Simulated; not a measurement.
# Bi2Pd (I4/mmm): electron–phonon coupling and resistivity, part 2 of 4

Question: is the lattice of Bi2Pd (I4/mmm) stable, and if so, what are its coupling constant and resistivity?

DFT PBEsol, scalar-relativistic, plane waves, PAW.

So far. Step 2 (Relaxation): The largest force is now 0.0010 eV/Å and the largest stress component 0.0060 GPa. Step 3 (Tight relaxation): The largest force is now 8.8e-4 eV/Å and the largest stress component 0.0068 GPa, small enough for phonons. The relaxed cell has a = 3.362, c = 12.789 Å (conventional setting).

### 4. Phonons by linear response: q 2×2×2, k 6×6×6

Before any scattering is computed, the phonons show whether the structure is a minimum.

input.yaml

```yaml
crystal:
  lattice:
    - [-1.6808719102, 1.6808719102, 6.3945644638]
    - [1.6808719102, -1.6808719102, 6.3945644638]
    - [1.6808719102, 1.6808719102, -6.3945644638]
  atoms:
    - { symbol: Bi, position: [0.3630418855, 0.3630418855, 0.0] }
    - { symbol: Bi, position: [0.6369581145, 0.6369581145, 0.0] }
    - { symbol: Pd, position: [0.0, 0.0, 0.0] }
kpoints:
  mp_grid: { grid: [6, 6, 6] }
hamiltonian:
  xc: pbesol
scf:
  occupations: { method: methfessel_paxton, width: 0.2 }
output:
  eigenvalues: true
phonons:
  method: dfpt
  qmesh: [2, 2, 2]
  temperatures: { t_max: 1000, t_step: 50 }
  qpath:
    path:
      - [[0.0, 0.0, 0.0], [0.0, 0.0, 0.5], [0.25, 0.25, 0.25], [0.0, 0.5, 0.0], [0.0, 0.0, 0.0], [0.5, 0.5, -0.5], [0.26727378, 0.73272622, -0.26727378]]
      - [[-0.26727378, 0.26727378, 0.26727378], [0.0, 0.0, 0.0]]
      - [[0.0, 0.0, 0.5], [-0.03454755, 0.03454755, 0.5]]
      - [[0.5, 0.5, -0.03454755], [0.5, 0.5, -0.5]]
    npoints: 10
```

Started as:

```console
dft run input.yaml --threads 8 --pin off --max-ram 16384MiB --backend cpu --events-out ev --progress --plain --runs-dir out
```

Numbers of over 12 decimals in the logs are rounded to 6 here.

Log:

```text
Warning: phonons: the dynamical matrix that this run interpolates holds no multipole term above the dipole-dipole one, and a site of this crystal is no centre of inversion, so its interpolated transverse optical and acoustic branches and sound speeds can stay off near Gamma, and the density of states and the thermodynamics with them. What a run solves at a wave vector of phonons.qpoints, Gamma apart, where the deck admits one, is free of this, and under fd what a larger phonons.supercell samples
[...]
Crystal: 3 atoms, lattice volume = 72.267 Å³
Basis set: ecut = 420 eV, 1417 PW (Γ), exchange–correlation on 96×96×96 points (8 copies of the dense FFT grid, shifted against one another)
Bands: 29, of which v1, the nominal top of the filled ones, is band 24 counted from 1 (23 counted from 0)
Symmetry: 16 space group operations
k-points: 30 of 216
[...]
SCF iter   1: F=—  HF=-31391.372605 eV  |F-HF|=—  |Δ(HF+E_count)|=         —  Δρ=7.52e-3  dr2=6.76e-2  ethr=1.77e-3  ⟨swp⟩=5.9  Hψ=3457  notcnv=0
[...]
SCF iter  10: F=-31391.363735 eV  HF=-31391.363735 eV  |F-HF|=3.64e-12  |Δ(HF+E_count)|=    0.00e0  S|Δr|=    0.00e0  Δρ=3.43e-8  dr2=6.73e-13  ethr=1.00e-12  ⟨swp⟩=8.0  Hψ=4503  notcnv=0
SCF 1 converged in 10 iterations: F = -31391.363735 eV  dr2 = 6.73e-13
[...]
SCF iter   1: F=—  HF=-31391.363749 eV  |F-HF|=—  |Δ(HF+E_count)|=         —  Δρ=5.37e-7  dr2=2.60e-10  ethr=5.37e-8  ⟨swp⟩=4.1  Hψ=6124  notcnv=0
eigensolver tolerance schedule: the retry pair's looser diagonalisation over-reported the residual by 99244.18 of it (diagonalisation noise at an unbounded share of the residual, at the tolerance the schedule requests for it); recorded, not acted on — ethr = c·dr2/N_el stays at c = 1.0e-1
[...]
SCF iter   2: F=—  HF=-31391.363735 eV  |F-HF|=—  |Δ(HF+E_count)|=   1.39e-5  S|Δr|=    0.00e0  Δρ=2.83e-7  dr2=7.21e-11  ethr=1.00e-12  ⟨swp⟩=4.0  Hψ=2565  notcnv=0
[...]
SCF iter   4: F=-31391.363735 eV  HF=-31391.363735 eV  |F-HF|=0.00e0  |Δ(HF+E_count)|=  7.28e-12  S|Δr|=    0.00e0  Δρ=1.08e-7  dr2=9.00e-12  ethr=1.00e-12  ⟨swp⟩=3.8  Hψ=2353  notcnv=0
SCF 2 converged in 4 iterations: F = -31391.363735 eV  dr2 = 9.00e-12
phonons: the bands overlap, so this run is a metal and interpolates without the dipole-dipole term. If the crystal is really an insulator or semiconductor, its LO-TO splitting is missing
NSCF: frozen V_eff on 30 k-points
WARN: eigensolver did not converge (k=2): 1 band(s) unlocked after 20 sweeps at ethr=1.54e-12 eV (storage-precision floor; scheduled 1.00e-12 eV) (lowest unlocked band 28, counted from 0; max residual 3.19e-6 eV among the unlocked bands, 3.19e-6 eV over every band; other slots of this pass that fall short are told together in one closing line; warning suppressed until the next SCF loop or pass starts)
WARN: eigensolver did not converge in 2 slots of this pass, the one above among them; of largest residual over every band (k=10): 1 band(s) unlocked (lowest unlocked band 28, counted from 0; max residual 5.10e-6 eV among the unlocked bands, 5.10e-6 eV over every band); of lowest unlocked band (k=2): band 28
[...]
DFPT response loops at q = (0, 0, 0) (fractional): preconditioner auto → Kerker (q_TF=auto, 2.548 Å⁻¹) (partly filled bands, converged f_vac=0.000); β = 1.00, the filter's whole step (`scf.mixing.beta` (0.50) is not read by the response loops under this deck's `scf.mixing.preconditioner`; to damp them name `kerker` or `kerker_dos`, under which they read `scf.mixing.beta`, and type it under 1.00, their step now; both keys bind the ground state too); Broyden in place of MSR1
[...]
SCF converged after 10 iterations
Stability not checked: this state was not tested for a lower state beside it, because cold or Methfessel-Paxton smearing, or corrected tetrahedra, fill the levels in a way that the test cannot read (fill_not_monotonic; see scf.lower_state_search)
Free energy (F): -31391.363735 eV
[...]
Internal energy: -31391.362994 eV  (E = F + TS)
E sigma→0 (E₀):  -31391.363550 eV
Entropy (-TS):   -0.000741 eV (-0.247 meV/atom)
Fermi energy:    14.635650 eV
[...]
--- Band table (eV; the first three rows and the last of 30) ---
  k-point 0: bands = [... 20 lower, 11.7360, 11.9116, 16.4245, 16.9595, 16.9595, 17.6728, 17.6728, 19.2461, ... 1 higher]
  k-point 1: bands = [... 20 lower, 11.5545, 11.7377, 14.0235, 14.6039, 15.3192, 15.5703, 18.0047, 22.0174, ... 1 higher]
  k-point 2: bands = [... 20 lower, 11.5983, 11.7012, 13.2652, 13.3230, 13.8494, 13.9776, 17.1499, 17.8613, ... 1 higher]
  k-point 29: bands = [... 20 lower, 11.8068, 11.9117, 12.9359, 15.9757, 15.9757, 19.3109, 19.3109, 20.4904, ... 1 higher]
--- Phonons (Γ-DFPT): 4 representative perturbations + reference (Σ response iterations 12) ---
  ASR residual: 4.650e-5 → 0.000e0 eV/Å²; symmetrization residual: 3.001e-5 eV/Å²
  ASR residual per site (eV/Å²): 2.76e-5 2.76e-5 4.65e-5
  Γ frequencies (cm⁻¹): 0.00 0.00 0.00 42.55 42.55 85.55 85.55 92.84 103.99
--- Phonons (arbitrary-q DFPT): 4 irreducible q on the 2×2×2 mesh ---
  q = [0.0000, 0.0000, 0.0000] (star 1, of the zone-centre solve; hermiticity 1.44e-5, symmetrization 3.21e-13): -0.00 -0.00 0.00 42.55 42.55 85.55 85.55 92.84 103.99
  q = [0.0000, 0.0000, -0.5000] (star 2, 4 solved perturbations in 228 linear systems a pass and spin channel, the states on 68 of 216 k-point pairs; hermiticity 1.16e-5, symmetrization 6.80e-13): 33.95 43.02 55.17 55.57 70.97 92.50 98.52 100.55 105.14
  q = [0.0000, -0.5000, 0.0000] (star 4, 6 solved perturbations on 68 of 216 k-point pairs; hermiticity 8.29e-6, symmetrization 2.93e-13): 32.56 43.24 47.82 57.95 77.14 82.53 99.91 102.04 111.14
[...]
sum rule: each row above includes the acoustic sum rule's correction from the zone centre's row sums; it moved no ω² by more than (0.34 cm⁻¹)²
  mesh force constants: q→R imaginary residual 1.41e-17; ASR residual 4.650e-5 → 0.000e0 eV/Å²; symmetrization residual 1.332e-15 eV/Å²
  interpolated dispersion: 94 rows × 9 modes
  density of states and harmonic sums: on the 20×20×26 q-mesh, interpolated from the force constants of a 2×2×2 supercell (no non-analytic term)
  largest difference from the sums on the solved wave vectors: F 7.93e-2 eV, S 1.12e-4 and C_V 3.23e-5 eV/K
  zero-point energy: 0.038927 eV/cell   skipped modes (ω ≤ 0): 3   left out of the sums: 3.21e-5 of the cell's modes: C_V's classical limit lies that fraction below 3 k_B per atom; for a crystal, a wire or a layer, F and S can be off by more, and a phonons.interpolated_qmesh denser along its periods is the remedy for the sampling
```

It took 49 s on 8 threads of Arm Neoverse V2, shared host; peak memory 1.1 GiB; 6.2 min of CPU time.

This step gave:

```
zero point energy                                                              : 0.03893 eV/cell
share of imaginary modes in the plain interpolation between solved wavevectors : 0
highest frequency, solved or plainly interpolated                              : 111.1 cm⁻¹
Debye temperature (second moment)                                              : 138 K
```

Solved on the 2×2×2 mesh alone; all other wavevectors are interpolated. The phonon branches at the labelled points (cm⁻¹):

```tsv
point	branch 1	branch 2	branch 3	branch 4	branch 5	branch 6	branch 7	branch 8	branch 9
Γ	0	0	0	43	43	86	86	93	104
X	34	43	55	56	71	92	98	100	105
P	36	36	55	56	83	83	100	100	105
N	33	43	48	58	77	82	100	102	111
Γ	0	0	0	43	43	86	86	93	104
M	20	20	33	41	41	79	79	80	108
S	32	42	48	56	78	82	99	102	111
jump to S0	32	42	48	56	78	82	99	102	111
Γ	0	0	0	43	43	86	86	93	104
jump to X	34	43	55	56	71	92	98	100	105
R	34	43	56	56	71	92	98	100	105
jump to G	34	43	56	56	71	92	98	100	105
M	20	20	33	41	41	79	79	80	108
```

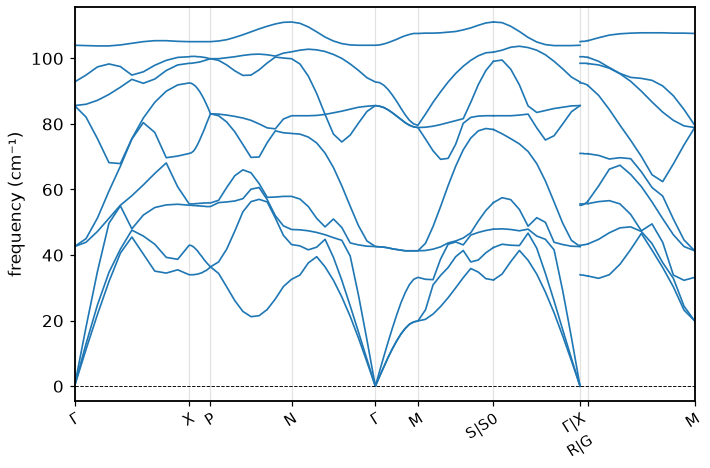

Phonon branches along the path.

Lowest modes at the softest wavevector of the mesh. The modes at q = (0.500, 0.500, 0.500) (shares of kinetic energy by element, %):

```tsv
mode	frequency (cm⁻¹)	Bi %	Pd %
1	19.9	86	14
2	19.9	86	14
3	33.2	83	17
4	41.3	100	0
5	41.3	100	0
6	78.9	14	86
```

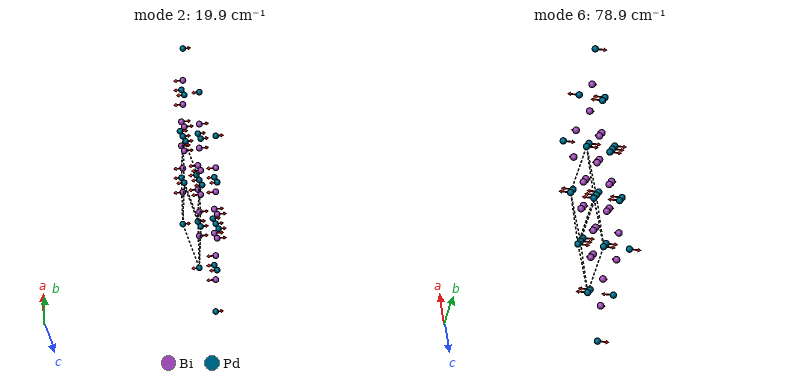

Displacement patterns of modes 2 and 6 at q = (0.500, 0.500, 0.500); arrows are exaggerated. 2×2×2 cells are drawn. The axes are those of the cell as run, not the conventional ones. Some periodic images of atoms are drawn too.

Among the solved wavevectors the lowest mode, translations apart, is 19.9 cm⁻¹, so these are real on this k mesh.

[end of part 2 of 4]

[Logs are printed without paths, hosts, clocks, repeated set-up lines and the standing remarks that a program may print on its own settings, such as how far it seeks lower states.]

[Hosts, paths, dates, database ids (printed as entryN), source tags and the programs' standing remarks are cut or masked in the printed files.]
